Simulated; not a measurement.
Mo₃W₃N₈: geometry relaxation (part 1 of 2)

- system: Mo₃W₃N₈ (Fmmm, 14 atoms in the cell)
- method: DFT PBEsol, scalar-relativistic, plane waves, PAW, no spin polarisation

The structure derives from an entry of the Crystallography Open Database. It belongs to a series of runs on one base structure; here: 3 of 6 W sites taken by Mo, cell and atoms relaxed.

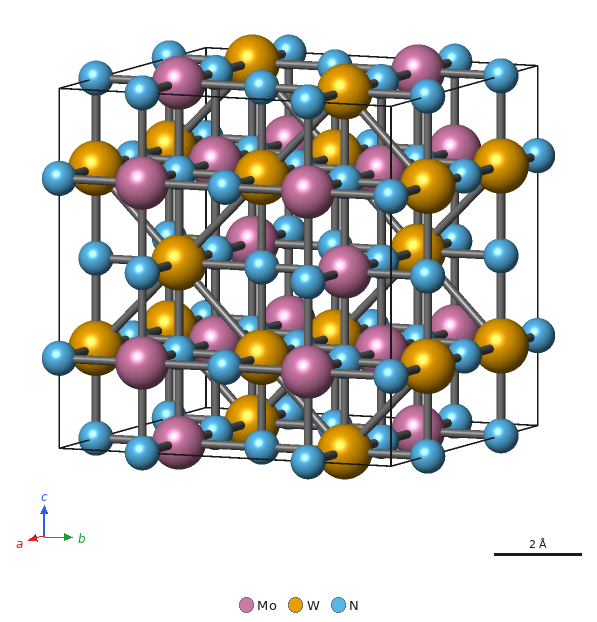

*The structure as given in the input (ball-and-stick view of the cell 4 times as large as that of the calculation, set on its symmetry axes, seen slightly off an axis). An atom can appear more than once, as a periodic image.*

## The input
```yaml
crystal:
  lattice:
    - [-4.1720000949, 4.1720000949, 0.0]
    - [0.0, 4.1720000949, -4.1720000949]
    - [-4.1720000949, 0.0, -4.1720000949]
  atoms:
    - { symbol: Mo, position: [0.0, 0.5, 0.5] }
    - { symbol: Mo, position: [0.5, 0.0, 0.0] }
    - { symbol: Mo, position: [0.0, 0.5, 1.0] }
    - { symbol: W, position: [0.5, 0.0, 0.5] }
    - { symbol: W, position: [0.0, 0.0, 0.5] }
    - { symbol: W, position: [0.5, 0.5, 0.0] }
    - { symbol: "N", position: [0.75, 0.75, 0.75] }
    - { symbol: "N", position: [0.25, 0.25, 0.25] }
    - { symbol: "N", position: [0.25, 0.75, 0.25] }
    - { symbol: "N", position: [0.75, 0.25, 0.75] }
    - { symbol: "N", position: [0.75, 0.75, 0.25] }
    - { symbol: "N", position: [0.25, 0.25, 0.75] }
    - { symbol: "N", position: [0.25, 0.75, 0.75] }
    - { symbol: "N", position: [0.75, 0.25, 0.25] }
basis:
  ecutwfc: 420
kpoints:
  mp_grid: { grid: [8, 8, 8] }
hamiltonian:
  xc: pbesol
scf:
  occupations: { method: gaussian, width: 0.1 }
output:
  forces: true
  stress: true
  eigenvalues: true
relax:
  adjacent_minimum: "off"
  f_tol: 0.015
  max_steps: 60
  cell: { stress_tol: 0.15 }
```

Hardware: 2 threads of Arm Neoverse V1, 24 GiB of memory available, shared host.

Launch command:
```bash
dft run input.yaml --threads 2 --pin off --max-ram 5120MiB --backend cpu --events-out ev --progress --plain --runs-dir out
```

## Output
```
Engine: dft, aarch64-unknown-linux-gnu
Pseudopotentials: kind: paw
Pseudopotential: Mo, paw, valence charge 14, recommended cutoff 420 eV (normal), Mo.paw
Pseudopotential: W, paw, valence charge 14, recommended cutoff 420 eV (normal), W.paw
Pseudopotential: N, paw, valence charge 5, recommended cutoff 420 eV (normal), N.paw
Functional definition: PBEsol
  exchange = pbesol_x
  correlation = pbesol_c
Crystal: 14 atoms, lattice volume = 145.232 Å³
Basis set: ecut = 420 eV, 2741 PW (Γ), exchange–correlation on 80×80×80 points (8 copies of the dense FFT grid, shifted against one another)
Bands: 76, of which v1, the nominal top of the filled ones, is band 62 counted from 1 (61 counted from 0)
Symmetry: 8 space group operations
Space group: Fmmm (ITA 69), of the structure as read, at distance tolerance 5.3e-5 Å
k-points: 95 of 512
Non-local potential: Mo, projectors of the file, l = 0: 3, l = 1: 2, l = 2: 2, l = 3: 1
Non-local potential: W, projectors of the file, l = 0: 3, l = 1: 2, l = 2: 2, l = 3: 1
Non-local potential: N, projectors of the file, l = 0: 2, l = 1: 2, l = 2: 1
PAW form: soft (Blöchl's): semilocal exchange-correlation on the pseudo side does not see the compensation charge
PAW frozen core: Mo, regenerated for the run's functional, and the local potential with it (the file was generated under x = pbe(κ = 0.804, μ = 0.2195149727645171), c = pbe(β = 0.06672455060314922))
PAW frozen core: W, regenerated for the run's functional, and the local potential with it (the file was generated under x = pbe(κ = 0.804, μ = 0.2195149727645171), c = pbe(β = 0.06672455060314922))
PAW frozen core: N, regenerated for the run's functional, and the local potential with it (the file was generated under x = pbe(κ = 0.804, μ = 0.2195149727645171), c = pbe(β = 0.06672455060314922))
PAW one-centre angular grid: Mo, 590 points (default); XC on 64 Gauss nodes
PAW one-centre angular grid: W, 590 points (default); XC on 64 Gauss nodes
PAW one-centre angular grid: N, 110 points (default); XC on 64 Gauss nodes
Initial density: superposition of atomic densities (neutral atoms: chi_scale 0, normalization atom), corrected by the library's trained network
Initial wavefunctions: pseudopotential atomic-orbital guess
Functional: x = pbesol(κ = 0.804, μ = 0.12345679012345678), c = pbesol(β = 0.046)
SCF iter   1: F=—  HF=-48493.953159 eV  |F-HF|=—  |Δ(HF+E_count)|=         —  Δρ=1.73e-2  dr2=4.67e-1  ethr=1.77e-3  ⟨swp⟩=7.0  Hψ=29109  notcnv=0
preconditioner: auto → LDOS  [metal: Δε(μ)=0.005 eV  Ē_g=8.799 eV  σ=0.100 eV  W_gap=0.03  n_scr=58 (ndim 8)  ℏωp=26.9 eV  f_vac=0.017  D(μ)=8.45/eV (n_scr^D=64)  β→1.0]
SCF iter   2: F=—  HF=-48493.895327 eV  |F-HF|=—  |Δ(HF+E_count)|=   5.78e-2  Δρ=1.05e-2  dr2=1.32e-1  ethr=3.76e-4  ⟨swp⟩=2.0  Hψ=12417  notcnv=0  defer=592
SCF iter   3: F=—  HF=-48493.867024 eV  |F-HF|=—  |Δ(HF+E_count)|=   2.83e-2  Δρ=1.15e-3  dr2=3.31e-3  ethr=1.06e-4  ⟨swp⟩=2.0  Hψ=10569  notcnv=0  defer=592
SCF iter   4: F=—  HF=-48493.866647 eV  |F-HF|=—  |Δ(HF+E_count)|=   3.77e-4  Δρ=2.63e-4  dr2=1.53e-4  ethr=2.67e-6  ⟨swp⟩=2.0  Hψ=9050  notcnv=0  defer=592
SCF iter   5: F=—  HF=-48493.866626 eV  |F-HF|=—  |Δ(HF+E_count)|=   2.04e-5  Δρ=5.17e-5  dr2=5.11e-6  ethr=1.23e-7  ⟨swp⟩=2.0  Hψ=10239  notcnv=0  defer=592
SCF iter   6: F=—  HF=-48493.866614 eV  |F-HF|=—  |Δ(HF+E_count)|=   1.29e-5  Δρ=1.42e-5  dr2=3.40e-7  ethr=4.12e-9  ⟨swp⟩=2.0  Hψ=10447  notcnv=0  defer=450
SCF iter   7: F=-48493.866613 eV  HF=-48493.866614 eV  |F-HF|=2.16e-8  |Δ(HF+E_count)|=   3.28e-8  Δρ=3.43e-6  dr2=2.50e-8  ethr=8.06e-11  ⟨swp⟩=11.1  Hψ=32189  notcnv=0
SCF 1 converged in 7 iterations: F = -48493.866613 eV  dr2 = 2.50e-8
  greatest PAW one-centre occupation: 1.000 electrons in one spin orbital (limit 2), on the W atom at site 5 (counted from 0), in its partial waves of l = 0
relax step   1: F+E_penalty+E_count = -48493.86661349 eV  Δ(F+E_penalty+E_count) = +0.000e0 eV  max|allowed force component| = 3.310e-1 eV/Å  Δτ_max = 0.0000 Å  P = -0.119 GPa  Ω = 145.232 Å³  (7 SCF iters, dr2 threshold 1.00e-7 eV, accepted)
Crystal: 14 atoms, lattice volume = 145.174 Å³
Basis set: ecut = 420 eV, 2749 PW (Γ), exchange–correlation on 80×80×80 points (8 copies of the dense FFT grid, shifted against one another)
Initial density: handed on by an earlier stage of this run
Initial wavefunctions: those handed on with the density
iter 1 solved again at ethr=1.70e-6 eV; its pass at ethr=3.10e-3 eV (dr2=2.11e-3 eV) is discarded
SCF iter   1: F=—  HF=-48493.880876 eV  |F-HF|=—  |Δ(HF+E_count)|=         —  Δρ=1.50e-3  dr2=2.19e-3  ethr=1.70e-6  ⟨swp⟩=2.9  Hψ=33884  notcnv=0
preconditioner: auto → LDOS  [metal: Δε(μ)=0.001 eV  Ē_g=8.857 eV  σ=0.100 eV  W_gap=0.00  n_scr=58 (ndim 8)  ℏωp=26.9 eV  f_vac=0.017  D(μ)=8.74/eV (n_scr^D=88)  β→1.0]
SCF iter   2: F=—  HF=-48493.880437 eV  |F-HF|=—  |Δ(HF+E_count)|=   4.39e-4  Δρ=5.27e-4  dr2=4.77e-4  ethr=1.70e-6  ⟨swp⟩=2.0  Hψ=11119  notcnv=0
SCF iter   3: F=—  HF=-48493.880304 eV  |F-HF|=—  |Δ(HF+E_count)|=   1.33e-4  Δρ=1.39e-4  dr2=4.76e-5  ethr=3.84e-7  ⟨swp⟩=2.0  Hψ=10547  notcnv=0
SCF iter   4: F=—  HF=-48493.880298 eV  |F-HF|=—  |Δ(HF+E_count)|=   5.92e-6  Δρ=3.57e-5  dr2=2.25e-6  ethr=3.84e-8  ⟨swp⟩=2.0  Hψ=9834  notcnv=0
SCF iter   5: F=-48493.880298 eV  HF=-48493.880298 eV  |F-HF|=2.42e-8  |Δ(HF+E_count)|=   4.04e-7  Δρ=5.31e-6  dr2=3.42e-8  ethr=1.13e-9  ⟨swp⟩=7.1  Hψ=29393  notcnv=0
SCF 2 converged in 5 iterations: F = -48493.880298 eV  dr2 = 3.42e-8
relax step   2: F+E_penalty+E_count = -48493.88029806 eV  Δ(F+E_penalty+E_count) = -1.368e-2 eV  max|allowed force component| = 7.702e-2 eV/Å  Δτ_max = 0.0101 Å  P = +0.103 GPa  Ω = 145.174 Å³  energy of the carried Pulay correction = +1.942e-4 eV  (5 SCF iters, dr2 threshold 1.40e-6 eV, accepted)
Crystal: 14 atoms, lattice volume = 145.268 Å³
Basis set: ecut = 420 eV, 2757 PW (Γ), exchange–correlation on 80×80×80 points (8 copies of the dense FFT grid, shifted against one another)
iter 1 solved again at ethr=2.98e-7 eV; its pass at ethr=3.10e-3 eV (dr2=3.70e-4 eV) is discarded
SCF iter   1: F=—  HF=-48493.881091 eV  |F-HF|=—  |Δ(HF+E_count)|=         —  Δρ=5.85e-4  dr2=3.68e-4  ethr=2.98e-7  ⟨swp⟩=2.6  Hψ=32790  notcnv=0
preconditioner: auto → LDOS  [metal: Δε(μ)=0.005 eV  Ē_g=8.850 eV  σ=0.100 eV  W_gap=0.03  n_scr=58 (ndim 8)  ℏωp=26.9 eV  f_vac=0.017  D(μ)=8.81/eV (n_scr^D=88)  β→1.0]
SCF iter   2: F=—  HF=-48493.881009 eV  |F-HF|=—  |Δ(HF+E_count)|=   8.22e-5  Δρ=2.11e-4  dr2=7.70e-5  ethr=2.97e-7  ⟨swp⟩=2.0  Hψ=10786  notcnv=0
SCF iter   3: F=—  HF=-48493.880992 eV  |F-HF|=—  |Δ(HF+E_count)|=   1.70e-5  Δρ=6.12e-5  dr2=8.49e-6  ethr=6.21e-8  ⟨swp⟩=2.0  Hψ=10727  notcnv=0
SCF iter   4: F=-48493.880991 eV  HF=-48493.880991 eV  |F-HF|=4.43e-7  |Δ(HF+E_count)|=   1.10e-6  Δρ=1.68e-5  dr2=5.23e-7  ethr=6.79e-10  ⟨swp⟩=5.2  Hψ=31483  notcnv=0
SCF 3 converged in 4 iterations: F = -48493.880991 eV  dr2 = 5.23e-7
relax step   3: F+E_penalty+E_count = -48493.88099068 eV  Δ(F+E_penalty+E_count) = -6.926e-4 eV  max|allowed force component| = 5.281e-3 eV/Å  Δτ_max = 0.0032 Å  P = -0.090 GPa  Ω = 145.268 Å³  energy of the carried Pulay correction = -1.205e-4 eV  (4 SCF iters, dr2 threshold 8.41e-7 eV, accepted)
Initial wavefunctions: pseudopotential atomic-orbital guess (no wavefunctions were taken with the density)
iter 1 solved again at ethr=1.64e-7 eV; its pass at ethr=3.10e-3 eV (dr2=2.03e-4 eV) is discarded
SCF iter   1: F=—  HF=-48493.881042 eV  |F-HF|=—  |Δ(HF+E_count)|=         —  Δρ=5.02e-5  dr2=6.58e-7  ethr=1.64e-7  ⟨swp⟩=4.0  Hψ=49607  notcnv=0
preconditioner: auto → LDOS  [metal: Δε(μ)=0.004 eV  Ē_g=8.851 eV  σ=0.100 eV  W_gap=0.02  n_scr=58 (ndim 8)  ℏωp=26.9 eV  f_vac=0.017  D(μ)=8.81/eV (n_scr^D=88)  β→1.0]
SCF iter   2: F=—  HF=-48493.881038 eV  |F-HF|=—  |Δ(HF+E_count)|=   4.15e-6  Δρ=8.88e-6  dr2=1.08e-7  ethr=5.30e-10  ⟨swp⟩=2.9  Hψ=13788  notcnv=0
SCF iter   3: F=—  HF=-48493.881038 eV  |F-HF|=—  |Δ(HF+E_count)|=   2.16e-8  Δρ=2.92e-6  dr2=1.70e-8  ethr=8.68e-11  ⟨swp⟩=2.0  Hψ=10640  notcnv=0
SCF iter   4: F=—  HF=-48493.881038 eV  |F-HF|=—  |Δ(HF+E_count)|=   3.66e-9  Δρ=1.23e-6  dr2=1.47e-9  ethr=1.37e-11  ⟨swp⟩=2.0  Hψ=9576  notcnv=0
SCF iter   5: F=-48493.881038 eV  HF=-48493.881038 eV  |F-HF|=3.64e-11  |Δ(HF+E_count)|=   2.91e-9  Δρ=2.51e-7  dr2=8.40e-11  ethr=1.02e-12  ⟨swp⟩=6.5  Hψ=26109  notcnv=0
SCF 4 converged in 5 iterations: F = -48493.881038 eV  dr2 = 8.40e-11
relax step   4: F+E_penalty+E_count = -48493.88103802 eV  Δ(F+E_penalty+E_count) = -4.734e-5 eV  max|allowed force component| = 5.205e-3 eV/Å  Δτ_max = 0.0000 Å  P = -0.089 GPa  Ω = 145.268 Å³  stress off target by 1.06e-1 GPa  SCF on the basis re-selected at this cell (its energy is not comparable with the rows above)  (5 SCF iters)
```

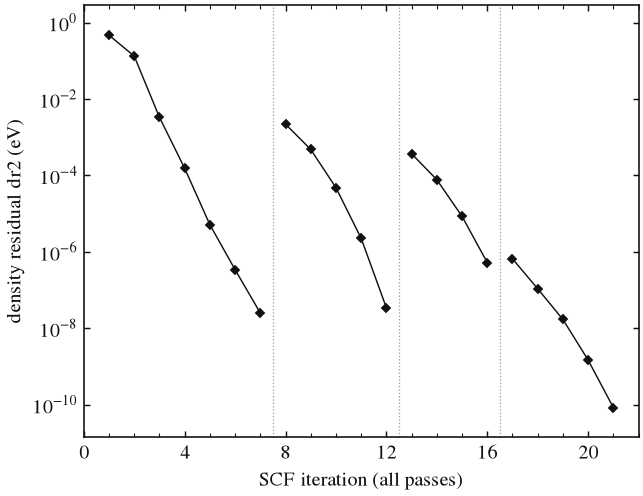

*Convergence of the self-consistent field: density residual dr2 against the SCF iteration. The dotted lines part the SCF passes of the relaxation: geometry steps, rejected trials and re-solves on a re-selected basis.*

The passes take 7, 5, 4 and 5 iterations.

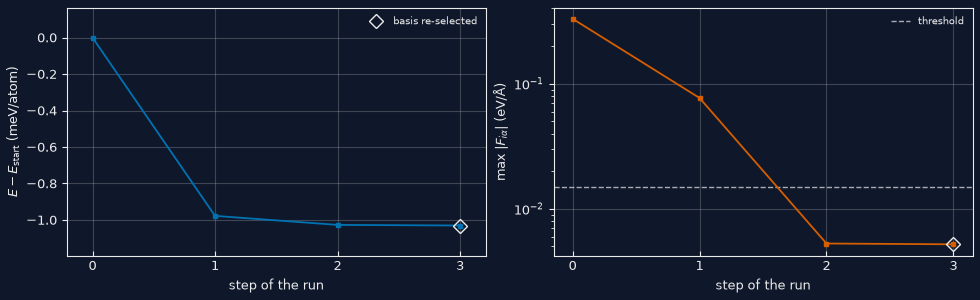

*Progress of the relaxation, step by step (the first geometry is step 0 here and step 1 in the log).*

After 2 geometry steps the energy has fallen by 1.0 meV per atom. Largest force component: 0.33 eV/Å at the start, 0.0052 eV/Å at the end. The pressure goes from −0.12 to −0.09 GPa. The largest moves relative to the cell, 0.013 Å, are those of N11, N12, N13 and N14. Mo and W stay in place. Among the contacts that change: Mo3–N13 2.086 → 2.105 Å, W4–N11 2.086 → 2.067 Å, W4–N13 2.086 → 2.079 Å, Mo1–N10 2.086 → 2.092 Å. The space group stays Fmmm (No. 69). A last SCF at the same geometry on a re-selected plane-wave basis shifts the energy by next to nothing (0.0 meV per atom). (Atoms are counted from 1 in the order of the input.)

```
basis re-selected at this cell: Δ(F+E_penalty+E_count) = -4.734e-5 eV, ΔP = +0.001 GPa vs the last step (what re-selecting the basis moved, of the pressure what is left beyond the Pulay correction that the steps carried, after the strain that the cell walked since its last selection, with what the two solves' SCF thresholds leave and, on support functions, any second-order correction that the steps lacked; it is no measure of the basis error at this ecutwfc). This SCF's stress stands 1.06e-1 GPa from its target on what of the cell is left free (relax.cell.stress_tol is 1.50e-1 GPa) and its largest allowed force component is 5.21e-3 eV/Å (relax.f_tol is 1.50e-2 eV/Å): within both
SCF converged after 5 iterations
Free energy (F): -48493.881038 eV
Harris-Foulkes:  -48493.881038 eV  (|F-HF|=3.64e-11)
Internal energy: -48493.836977 eV  (E = F + TS)
E sigma→0 (E₀):  -48493.859008 eV
Entropy (-TS):   -0.044061 eV (-3.147 meV/atom)
Fermi energy:    18.583330 eV
--- Per-component energies (eV) ---
  E_band       = -462.262352
  E_kinetic    = 3729.389429
  E_local      = -6396.988487  (includes V_loc(G=0)·N_el)
  E_nonlocal   = 803.350160
  E_hartree    = 2190.551396
  E_xc         = -1821.303843
  E_vxc        = -2012.534431  (∫ρ·V_xc dr)
  E_paw        = -35716.752617  (= ΣΔE_a)
  E_vpaw       = -966.582646  (= ΣTr[D̂ρ^β])
  E_aug_tail   = 0.000833  (compensation charges beyond the density's cutoff)
  E_ewald      = -11283.601913
  E_core_change = 1.518065  (= ΣΔE_core)
  E_smearing   = -0.044061  (= −TS)
  E_closure    = -0.000000  (closes the sum)
  Σ components = -48493.881038   (vs F -48493.881038, Δ=0.00e0)
```

Cost: the PBEsol cell relaxation behind this (14 atoms in its input) took 3 min of wall time on 2 threads of Arm Neoverse V1. The machine was shared, so the time is rough. The program was a development build.
